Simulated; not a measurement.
## Ti$_{2}$AlC: geometry relaxation (part 1 of 2)

System: Ti$_{2}$AlC (8 atoms in the cell).
Method: DFT LDA, scalar-relativistic, plane waves, PAW, no spin polarisation.

The structure derives from a Materials Project entry. It belongs to a series of runs on one base structure; here: relaxed at 15 GPa.

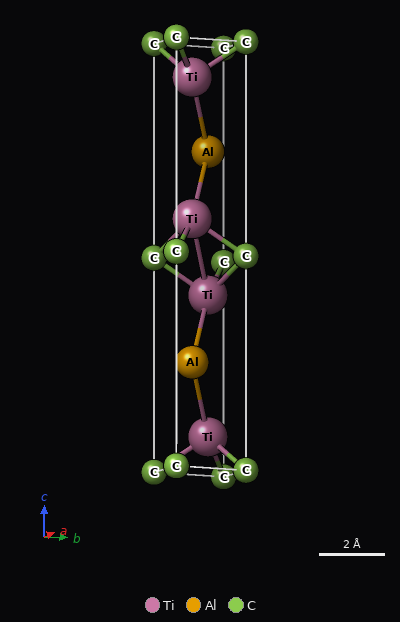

*The structure as given in the input (ball-and-stick view of the cell of the calculation, seen at an oblique angle). An atom can appear more than once, as a periodic image.*

Input
```yaml
crystal:
  lattice:
    - [2.9834764152, 0.0, 0.0]
    - [-1.4917382076, 2.5837663671, 0.0]
    - [0.0, 0.0, 13.3732992387]
  atoms:
    - { symbol: Ti, position: [0.3333333333, 0.6666666667, 0.084694622] }
    - { symbol: Ti, position: [0.6666666667, 0.3333333333, 0.584694622] }
    - { symbol: Ti, position: [0.6666666667, 0.3333333333, 0.915305378] }
    - { symbol: Ti, position: [0.3333333333, 0.6666666667, 0.415305378] }
    - { symbol: Al, position: [0.3333333333, 0.6666666667, 0.75] }
    - { symbol: Al, position: [0.6666666667, 0.3333333333, 0.25] }
    - { symbol: C, position: [0.0, 0.0, 0.0] }
    - { symbol: C, position: [0.0, 0.0, 0.5] }
basis:
  ecutwfc: 420
kpoints:
  mp_grid: { grid: [12, 12, 4] }
hamiltonian:
  xc: lda
scf:
  occupations: { method: fermi_dirac, width: 0.15 }
output:
  forces: true
  stress: true
  eigenvalues: true
relax:
  adjacent_minimum: "off"
  f_tol: 0.001
  max_steps: 60
  cell: { stress_tol: 0.02, p_target: 15.0 }
```

Launched with:
```bash
dft run input.yaml --threads 2 --pin off --max-ram 6144MiB --backend cpu --events-out ev --progress --plain --runs-dir out
```

Output
```
band count auto-derived: 40 (N_el = 62.0; filled up to band 31; 39 by the electrons, moments and atoms)
Engine: dft, x86_64-unknown-linux-gnu
Pseudopotentials: kind: paw
Pseudopotential: Ti, paw, valence charge 12, recommended cutoff 420 eV (normal), Ti.paw
Pseudopotential: Al, paw, valence charge 3, recommended cutoff 420 eV (normal), Al.paw
Pseudopotential: C, paw, valence charge 4, recommended cutoff 420 eV (normal), C.paw
Functional definition: SPW92
  exchange = slater_x
  correlation = pw_c
Crystal: 8 atoms, lattice volume = 103.089 Å³
Basis set: ecut = 420 eV, 1965 PW (Γ)
Bands: 40, of which v1, the nominal top of the filled ones, is band 31 counted from 1 (30 counted from 0)
Symmetry: 24 space group operations
Space group: P63/mmc (ITA 194), of the structure as read, at distance tolerance 4.7e-5 Å
k-points: 57 of 576
Non-local potential: Ti, projectors of the file, l = 0: 3, l = 1: 2, l = 2: 3, l = 3: 1
Non-local potential: Al, projectors of the file, l = 0: 2, l = 1: 2, l = 2: 1
Non-local potential: C, projectors of the file, l = 0: 2, l = 1: 2, l = 2: 1
PAW form: soft (Blöchl's): semilocal exchange-correlation on the pseudo side does not see the compensation charge
PAW frozen core: Ti, regenerated for the run's functional, and the local potential with it (the file was generated under x = pbe(κ = 0.804, μ = 0.2195149727645171), c = pbe(β = 0.06672455060314922))
PAW frozen core: Al, regenerated for the run's functional, and the local potential with it (the file was generated under x = pbe(κ = 0.804, μ = 0.2195149727645171), c = pbe(β = 0.06672455060314922))
PAW frozen core: C, regenerated for the run's functional, and the local potential with it (the file was generated under x = pbe(κ = 0.804, μ = 0.2195149727645171), c = pbe(β = 0.06672455060314922))
PAW one-centre angular grid: Ti, 590 points (default); XC on 64 Gauss nodes
PAW one-centre angular grid: Al, 110 points (default); XC on 64 Gauss nodes
PAW one-centre angular grid: C, 110 points (default); XC on 64 Gauss nodes
Initial density: superposition of atomic densities (neutral atoms: chi_scale 0, normalization atom), corrected by the library's trained network
Initial wavefunctions: pseudopotential atomic-orbital guess
Functional: x = slater, c = lda
SCF iter   1: F=—  HF=-11319.194038 eV  |F-HF|=—  |Δ(HF+E_count)|=         —  Δρ=6.09e-3  dr2=2.19e-2  ethr=1.77e-3  ⟨swp⟩=5.8  Hψ=9272  notcnv=0
preconditioner: auto → Kerker (q_TF=auto, 2.507 Å⁻¹)  [metal: Δε(μ)=0.027 eV  Ē_g=5.730 eV  σ=0.150 eV  W_gap=0.05  n_scr=28 (ndim 8)  ℏωp=20.0 eV  f_vac=0.000  D(μ)=3.08/eV (n_scr^D=8)]
SCF iter   2: F=—  HF=-11319.188837 eV  |F-HF|=—  |Δ(HF+E_count)|=   5.20e-3  Δρ=3.13e-3  dr2=6.88e-3  ethr=3.54e-5  ⟨swp⟩=2.0  Hψ=3327  notcnv=0
SCF iter   3: F=—  HF=-11319.187084 eV  |F-HF|=—  |Δ(HF+E_count)|=   1.75e-3  Δρ=7.97e-4  dr2=7.20e-4  ethr=1.11e-5  ⟨swp⟩=2.4  Hψ=3041  notcnv=0
SCF iter   4: F=—  HF=-11319.186882 eV  |F-HF|=—  |Δ(HF+E_count)|=   2.02e-4  Δρ=1.94e-4  dr2=7.16e-5  ethr=1.16e-6  ⟨swp⟩=2.0  Hψ=2959  notcnv=0
SCF iter   5: F=—  HF=-11319.186867 eV  |F-HF|=—  |Δ(HF+E_count)|=   1.47e-5  Δρ=3.66e-5  dr2=2.57e-6  ethr=1.15e-7  ⟨swp⟩=2.0  Hψ=3065  notcnv=0
SCF iter   6: F=—  HF=-11319.186867 eV  |F-HF|=—  |Δ(HF+E_count)|=   3.79e-7  Δρ=9.20e-6  dr2=1.29e-7  ethr=4.15e-9  ⟨swp⟩=2.0  Hψ=2917  notcnv=0
SCF iter   7: F=-11319.186867 eV  HF=-11319.186867 eV  |F-HF|=1.07e-8  |Δ(HF+E_count)|=   3.22e-8  Δρ=2.26e-6  dr2=1.20e-8  ethr=1.61e-10  ⟨swp⟩=5.1  Hψ=7385  notcnv=0
SCF 1 converged in 7 iterations: F = -11319.186867 eV  dr2 = 1.20e-8
  greatest PAW one-centre occupation: 0.999 electrons in one spin orbital (limit 2), on the Ti atom at site 2 (counted from 0), in its partial waves of l = 0
relax step   1: F+E_penalty+E_count = -11319.18686660 eV  Δ(F+E_penalty+E_count) = +0.000e0 eV  max|allowed force component| = 4.592e-4 eV/Å  Δτ_max = 0.0000 Å  P = +5.000 GPa  Ω = 103.089 Å³  (7 SCF iters, dr2 threshold 1.00e-7 eV, accepted)
Crystal: 8 atoms, lattice volume = 94.322 Å³
Basis set: ecut = 420 eV, 1831 PW (Γ)
Initial density: handed on by an earlier stage of this run
Initial wavefunctions: those handed on with the density
iter 1 solved again at ethr=2.35e-4 eV; its pass at ethr=3.10e-3 eV (dr2=1.46e-1 eV) is discarded
SCF iter   1: F=—  HF=-11318.447970 eV  |F-HF|=—  |Δ(HF+E_count)|=         —  Δρ=9.80e-3  dr2=1.51e-1  ethr=2.35e-4  ⟨swp⟩=1.1  Hψ=11437  notcnv=0
preconditioner: auto → Kerker (q_TF=auto, 2.544 Å⁻¹)  [metal: Δε(μ)=0.014 eV  Ē_g=5.987 eV  σ=0.150 eV  W_gap=0.02  n_scr=16 (ndim 8)  ℏωp=20.9 eV  f_vac=0.000  D(μ)=3.22/eV (n_scr^D=10)]
SCF iter   2: F=—  HF=-11318.422419 eV  |F-HF|=—  |Δ(HF+E_count)|=   2.56e-2  Δρ=4.40e-3  dr2=4.43e-2  ethr=2.35e-4  ⟨swp⟩=2.1  Hψ=2701  notcnv=0
SCF iter   3: F=—  HF=-11318.414686 eV  |F-HF|=—  |Δ(HF+E_count)|=   7.73e-3  Δρ=1.31e-3  dr2=5.14e-3  ethr=7.14e-5  ⟨swp⟩=1.8  Hψ=2523  notcnv=0
SCF iter   4: F=—  HF=-11318.413606 eV  |F-HF|=—  |Δ(HF+E_count)|=   1.08e-3  Δρ=3.14e-4  dr2=2.11e-4  ethr=8.29e-6  ⟨swp⟩=2.1  Hψ=2913  notcnv=0
SCF iter   5: F=—  HF=-11318.413560 eV  |F-HF|=—  |Δ(HF+E_count)|=   4.59e-5  Δρ=7.78e-5  dr2=6.20e-6  ethr=3.40e-7  ⟨swp⟩=2.0  Hψ=3076  notcnv=0
SCF iter   6: F=-11318.413559 eV  HF=-11318.413559 eV  |F-HF|=1.82e-7  |Δ(HF+E_count)|=   7.12e-7  Δρ=1.36e-5  dr2=2.41e-7  ethr=1.29e-9  ⟨swp⟩=7.3  Hψ=9435  notcnv=0
SCF 2 converged in 6 iterations: F = -11318.413559 eV  dr2 = 2.41e-7
  greatest PAW one-centre occupation: 0.999 electrons in one spin orbital (limit 2), on the Ti atom at site 3 (counted from 0), in its partial waves of l = 0
relax step   2: F+E_penalty+E_count = -11318.41355922 eV  Δ(F+E_penalty+E_count) = +7.733e-1 eV  max|allowed force component| = 7.199e-1 eV/Å  Δτ_max = 0.0628 Å  P = +21.739 GPa  Ω = 94.322 Å³  energy of the carried Pulay correction = +9.432e-3 eV  (6 SCF iters, dr2 threshold 8.00e-7 eV, accepted)
Crystal: 8 atoms, lattice volume = 98.261 Å³
Basis set: ecut = 420 eV, 1903 PW (Γ)
iter 1 solved again at ethr=1.67e-4 eV; its pass at ethr=3.10e-3 eV (dr2=1.03e-1 eV) is discarded
SCF iter   1: F=—  HF=-11318.926417 eV  |F-HF|=—  |Δ(HF+E_count)|=         —  Δρ=5.71e-3  dr2=1.04e-1  ethr=1.67e-4  ⟨swp⟩=1.0  Hψ=12293  notcnv=0
preconditioner: auto → Kerker (q_TF=auto, 2.527 Å⁻¹)  [metal: Δε(μ)=0.029 eV  Ē_g=5.846 eV  σ=0.150 eV  W_gap=0.05  n_scr=28 (ndim 8)  ℏωp=20.5 eV  f_vac=0.000  D(μ)=3.26/eV (n_scr^D=10)]
SCF iter   2: F=—  HF=-11318.914460 eV  |F-HF|=—  |Δ(HF+E_count)|=   1.20e-2  Δρ=3.04e-3  dr2=3.83e-2  ethr=1.67e-4  ⟨swp⟩=1.3  Hψ=2308  notcnv=0
SCF iter   3: F=—  HF=-11318.908265 eV  |F-HF|=—  |Δ(HF+E_count)|=   6.20e-3  Δρ=9.10e-4  dr2=2.11e-3  ethr=6.18e-5  ⟨swp⟩=2.0  Hψ=2653  notcnv=0
SCF iter   4: F=—  HF=-11318.907814 eV  |F-HF|=—  |Δ(HF+E_count)|=   4.51e-4  Δρ=2.74e-4  dr2=1.79e-4  ethr=3.41e-6  ⟨swp⟩=2.0  Hψ=3144  notcnv=0
SCF iter   5: F=—  HF=-11318.907765 eV  |F-HF|=—  |Δ(HF+E_count)|=   4.90e-5  Δρ=6.65e-5  dr2=2.89e-6  ethr=2.88e-7  ⟨swp⟩=2.0  Hψ=2971  notcnv=0
SCF iter   6: F=-11318.907765 eV  HF=-11318.907765 eV  |F-HF|=2.33e-7  |Δ(HF+E_count)|=   2.59e-7  Δρ=1.64e-5  dr2=3.19e-7  ethr=1.29e-9  ⟨swp⟩=7.0  Hψ=9343  notcnv=0
the search or the solves at the SCF's close seem to have found levels that the self-consistency loop had missed (the run counts 2). By its estimate they hold 1.89e-11 electrons. The energies and the density leave them out; if the run goes on with those levels, later outputs use occupations computed again with them
SCF 3 converged in 6 iterations: F = -11318.907765 eV  dr2 = 3.19e-7
relax step   3: F+E_penalty+E_count = -11318.90776496 eV  Δ(F+E_penalty+E_count) = -4.942e-1 eV  max|allowed force component| = 7.408e-2 eV/Å  Δτ_max = 0.0404 Å  P = +14.006 GPa  Ω = 98.261 Å³  energy of the carried Pulay correction = +5.089e-3 eV  (6 SCF iters, dr2 threshold 8.00e-7 eV, accepted)
Crystal: 8 atoms, lattice volume = 97.963 Å³
iter 1 solved again at ethr=1.73e-6 eV; its pass at ethr=3.10e-3 eV (dr2=1.07e-3 eV) is discarded
SCF iter   1: F=—  HF=-11318.881566 eV  |F-HF|=—  |Δ(HF+E_count)|=         —  Δρ=6.19e-4  dr2=8.96e-4  ethr=1.73e-6  ⟨swp⟩=1.9  Hψ=8923  notcnv=0
preconditioner: auto → Kerker (q_TF=auto, 2.528 Å⁻¹)  [metal: Δε(μ)=0.061 eV  Ē_g=5.874 eV  σ=0.150 eV  W_gap=0.10  n_scr=28 (ndim 8)  ℏωp=20.5 eV  f_vac=0.000  D(μ)=3.16/eV (n_scr^D=10)]
SCF iter   2: F=—  HF=-11318.881442 eV  |F-HF|=—  |Δ(HF+E_count)|=   1.24e-4  Δρ=2.28e-4  dr2=2.29e-4  ethr=1.45e-6  ⟨swp⟩=2.0  Hψ=2731  notcnv=0
SCF iter   3: F=—  HF=-11318.881403 eV  |F-HF|=—  |Δ(HF+E_count)|=   3.96e-5  Δρ=6.23e-5  dr2=2.56e-5  ethr=3.69e-7  ⟨swp⟩=2.0  Hψ=2727  notcnv=0
iter 4 did not close the SCF: its close was put off for the readings that it lacked (scf_convergence_deferred on its scf_iter line)
SCF iter   4: F=-11318.881397 eV  HF=-11318.881398 eV  |F-HF|=6.71e-7  |Δ(HF+E_count)|=   4.71e-6  Δρ=1.25e-5  dr2=7.48e-7  ethr=4.13e-8  ⟨swp⟩=2.1  Hψ=2787  notcnv=0
iter 5 did not close the SCF: its close was put off for the readings that it lacked (scf_convergence_deferred on its scf_iter line)
SCF iter   5: F=-11318.881398 eV  HF=-11318.881398 eV  |F-HF|=1.28e-8  |Δ(HF+E_count)|=   1.48e-7  Δρ=4.88e-6  dr2=1.96e-8  ethr=1.21e-9  ⟨swp⟩=2.0  Hψ=3031  notcnv=0
SCF iter   6: F=-11318.881398 eV  HF=-11318.881398 eV  |F-HF|=1.28e-9  |Δ(HF+E_count)|=   4.73e-9  Δρ=1.29e-6  dr2=1.68e-9  ethr=3.17e-11  ⟨swp⟩=1.7  Hψ=6558  notcnv=0
SCF 4 converged in 6 iterations: F = -11318.881398 eV  dr2 = 1.68e-9
relax step   4: F+E_penalty+E_count = -11318.88139779 eV  Δ(F+E_penalty+E_count) = +2.637e-2 eV  max|allowed force component| = 3.173e-2 eV/Å  Δτ_max = 0.0004 Å  P = +14.753 GPa  Ω = 97.963 Å³  energy of the carried Pulay correction = +5.411e-3 eV  (6 SCF iters, dr2 threshold 8.00e-7 eV, accepted)
Crystal: 8 atoms, lattice volume = 97.887 Å³
iter 1 solved again at ethr=5.95e-7 eV; its pass at ethr=3.10e-3 eV (dr2=3.69e-4 eV) is discarded
SCF iter   1: F=—  HF=-11318.874480 eV  |F-HF|=—  |Δ(HF+E_count)|=         —  Δρ=3.21e-4  dr2=3.15e-4  ethr=5.95e-7  ⟨swp⟩=1.8  Hψ=8721  notcnv=0
preconditioner: auto → Kerker (q_TF=auto, 2.528 Å⁻¹)  [metal: Δε(μ)=0.061 eV  Ē_g=5.877 eV  σ=0.150 eV  W_gap=0.10  n_scr=28 (ndim 8)  ℏωp=20.6 eV  f_vac=0.000  D(μ)=3.16/eV (n_scr^D=10)]
SCF iter   2: F=—  HF=-11318.874447 eV  |F-HF|=—  |Δ(HF+E_count)|=   3.27e-5  Δρ=1.36e-4  dr2=9.77e-5  ethr=5.08e-7  ⟨swp⟩=1.9  Hψ=2406  notcnv=0
SCF iter   3: F=—  HF=-11318.874423 eV  |F-HF|=—  |Δ(HF+E_count)|=   2.47e-5  Δρ=3.36e-5  dr2=7.92e-6  ethr=1.58e-7  ⟨swp⟩=2.0  Hψ=2750  notcnv=0
SCF iter   4: F=—  HF=-11318.874421 eV  |F-HF|=—  |Δ(HF+E_count)|=   1.48e-6  Δρ=1.05e-5  dr2=3.03e-7  ethr=1.28e-8  ⟨swp⟩=2.0  Hψ=2873  notcnv=0
iter 5 did not close the SCF: its close was put off for the readings that it lacked (scf_convergence_deferred on its scf_iter line)
SCF iter   5: F=-11318.874421 eV  HF=-11318.874421 eV  |F-HF|=3.99e-9  |Δ(HF+E_count)|=   6.37e-8  Δρ=3.17e-6  dr2=7.60e-9  ethr=4.89e-10  ⟨swp⟩=2.0  Hψ=3054  notcnv=0
SCF iter   6: F=-11318.874421 eV  HF=-11318.874421 eV  |F-HF|=1.27e-10  |Δ(HF+E_count)|=   1.90e-9  Δρ=5.27e-7  dr2=2.48e-10  ethr=1.23e-11  ⟨swp⟩=1.9  Hψ=6701  notcnv=0
SCF 5 converged in 6 iterations: F = -11318.874421 eV  dr2 = 2.48e-10
relax step   5: F+E_penalty+E_count = -11318.87442121 eV  Δ(F+E_penalty+E_count) = +6.977e-3 eV  max|allowed force component| = 7.845e-4 eV/Å  Δτ_max = 0.0009 Å  P = +14.998 GPa  Ω = 97.887 Å³  energy of the carried Pulay correction = +5.494e-3 eV  (6 SCF iters, dr2 threshold 1.62e-7 eV, accepted)
Initial wavefunctions: pseudopotential atomic-orbital guess (no wavefunctions were taken with the density)
iter 1 solved again at ethr=3.03e-8 eV; its pass at ethr=3.10e-3 eV (dr2=1.88e-5 eV) is discarded
SCF iter   1: F=—  HF=-11318.870118 eV  |F-HF|=—  |Δ(HF+E_count)|=         —  Δρ=1.35e-4  dr2=3.26e-6  ethr=3.03e-8  ⟨swp⟩=3.3  Hψ=14558  notcnv=0
preconditioner: auto → Kerker (q_TF=auto, 2.528 Å⁻¹)  [metal: Δε(μ)=0.061 eV  Ē_g=5.875 eV  σ=0.150 eV  W_gap=0.10  n_scr=28 (ndim 8)  ℏωp=20.6 eV  f_vac=0.000  D(μ)=3.15/eV (n_scr^D=10)]
SCF iter   2: F=—  HF=-11318.870116 eV  |F-HF|=—  |Δ(HF+E_count)|=   2.17e-6  Δρ=7.04e-5  dr2=6.80e-7  ethr=5.26e-9  ⟨swp⟩=2.0  Hψ=2863  notcnv=0
SCF iter   3: F=—  HF=-11318.870117 eV  |F-HF|=—  |Δ(HF+E_count)|=   5.01e-7  Δρ=7.72e-6  dr2=1.56e-8  ethr=1.10e-9  ⟨swp⟩=2.0  Hψ=2845  notcnv=0
SCF iter   4: F=—  HF=-11318.870117 eV  |F-HF|=—  |Δ(HF+E_count)|=   3.25e-9  Δρ=6.75e-7  dr2=4.89e-10  ethr=2.52e-11  ⟨swp⟩=2.2  Hψ=2898  notcnv=0
SCF iter   5: F=—  HF=-11318.870117 eV  |F-HF|=—  |Δ(HF+E_count)|=  7.82e-11  Δρ=1.52e-7  dr2=1.99e-11  ethr=1.00e-12  ⟨swp⟩=2.0  Hψ=3108  notcnv=0
SCF iter   6: F=-11318.870117 eV  HF=-11318.870117 eV  |F-HF|=3.64e-12  |Δ(HF+E_count)|=  1.82e-12  Δρ=3.17e-8  dr2=6.86e-13  ethr=1.00e-12  ⟨swp⟩=5.5  Hψ=8125  notcnv=0
SCF 6 converged in 6 iterations: F = -11318.870117 eV  dr2 = 6.86e-13
relax step   6: F+E_penalty+E_count = -11318.87011665 eV  Δ(F+E_penalty+E_count) = +4.305e-3 eV  max|allowed force component| = 7.110e-4 eV/Å  Δτ_max = 0.0000 Å  P = +14.928 GPa  Ω = 97.887 Å³  stress off target by 7.26e-2 GPa  SCF on the basis re-selected at this cell (its energy is not comparable with the rows above)  (6 SCF iters)
basis re-selected at this cell: Δ(F+E_penalty+E_count) = +4.305e-3 eV, ΔP = -0.070 GPa vs the last step (what re-selecting the basis moved, of the pressure what is left beyond the Pulay correction that the steps carried, after the strain that the cell walked since its last selection, with what the two solves' SCF thresholds leave and, on support functions, any second-order correction that the steps lacked; it is no measure of the basis error at this ecutwfc). This SCF's stress stands 7.26e-2 GPa from its target on what of the cell is left free (relax.cell.stress_tol is 2.00e-2 GPa) and its largest allowed force component is 7.11e-4 eV/Å (relax.f_tol is 1.00e-3 eV/Å): not within both, so this SCF does not close the relaxation
Crystal: 8 atoms, lattice volume = 97.855 Å³
iter 1 solved again at ethr=4.58e-9 eV; its pass at ethr=3.10e-3 eV (dr2=2.84e-6 eV) is discarded
SCF iter   1: F=—  HF=-11318.867169 eV  |F-HF|=—  |Δ(HF+E_count)|=         —  Δρ=4.41e-5  dr2=2.46e-6  ethr=4.58e-9  ⟨swp⟩=2.5  Hψ=10500  notcnv=0
preconditioner: auto → Kerker (q_TF=auto, 2.528 Å⁻¹)  [metal: Δε(μ)=0.061 eV  Ē_g=5.876 eV  σ=0.150 eV  W_gap=0.10  n_scr=28 (ndim 8)  ℏωp=20.6 eV  f_vac=0.000  D(μ)=3.15/eV (n_scr^D=10)]
SCF iter   2: F=—  HF=-11318.867168 eV  |F-HF|=—  |Δ(HF+E_count)|=   5.02e-7  Δρ=1.36e-5  dr2=2.53e-7  ethr=3.96e-9  ⟨swp⟩=2.0  Hψ=2934  notcnv=0
SCF iter   3: F=—  HF=-11318.867168 eV  |F-HF|=—  |Δ(HF+E_count)|=   5.03e-8  Δρ=4.13e-6  dr2=2.69e-8  ethr=4.09e-10  ⟨swp⟩=2.0  Hψ=2927  notcnv=0
iter 4 did not close the SCF: its close was put off for the readings that it lacked (scf_convergence_deferred on its scf_iter line)
SCF iter   4: F=-11318.867168 eV  HF=-11318.867168 eV  |F-HF|=3.77e-9  |Δ(HF+E_count)|=   5.41e-9  Δρ=1.46e-6  dr2=4.38e-9  ethr=4.34e-11  ⟨swp⟩=2.0  Hψ=2870  notcnv=0
iter 5 did not close the SCF: its close was put off for the readings that it lacked (scf_convergence_deferred on its scf_iter line)
SCF iter   5: F=-11318.867168 eV  HF=-11318.867168 eV  |F-HF|=9.46e-11  |Δ(HF+E_count)|=   1.11e-9  Δρ=3.57e-7  dr2=1.44e-10  ethr=7.07e-12  ⟨swp⟩=2.0  Hψ=3060  notcnv=0
SCF iter   6: F=-11318.867168 eV  HF=-11318.867168 eV  |F-HF|=0.00e0  |Δ(HF+E_count)|=  1.46e-11  Δρ=5.63e-8  dr2=2.73e-12  ethr=1.00e-12  ⟨swp⟩=2.0  Hψ=5566  notcnv=0
SCF 7 converged in 6 iterations: F = -11318.867168 eV  dr2 = 2.73e-12
relax step   7: F+E_penalty+E_count = -11318.86716818 eV  Δ(F+E_penalty+E_count) = +2.948e-3 eV  max|allowed force component| = 4.231e-5 eV/Å  Δτ_max = 0.0001 Å  P = +15.000 GPa  Ω = 97.855 Å³  energy of the carried Pulay correction = +3.528e-5 eV  (6 SCF iters, dr2 threshold 1.32e-8 eV, accepted)
iter 1 solved again at ethr=2.16e-8 eV; its pass at ethr=3.10e-3 eV (dr2=1.34e-5 eV) is discarded
```

Time and hardware: the LDA cell relaxation behind this (8 atoms in its input) took 42 s of wall time on 2 threads of virtual AMD Turin (Zen 5), with a peak memory of 0.55 GiB. The host was shared, and the program was a development build.
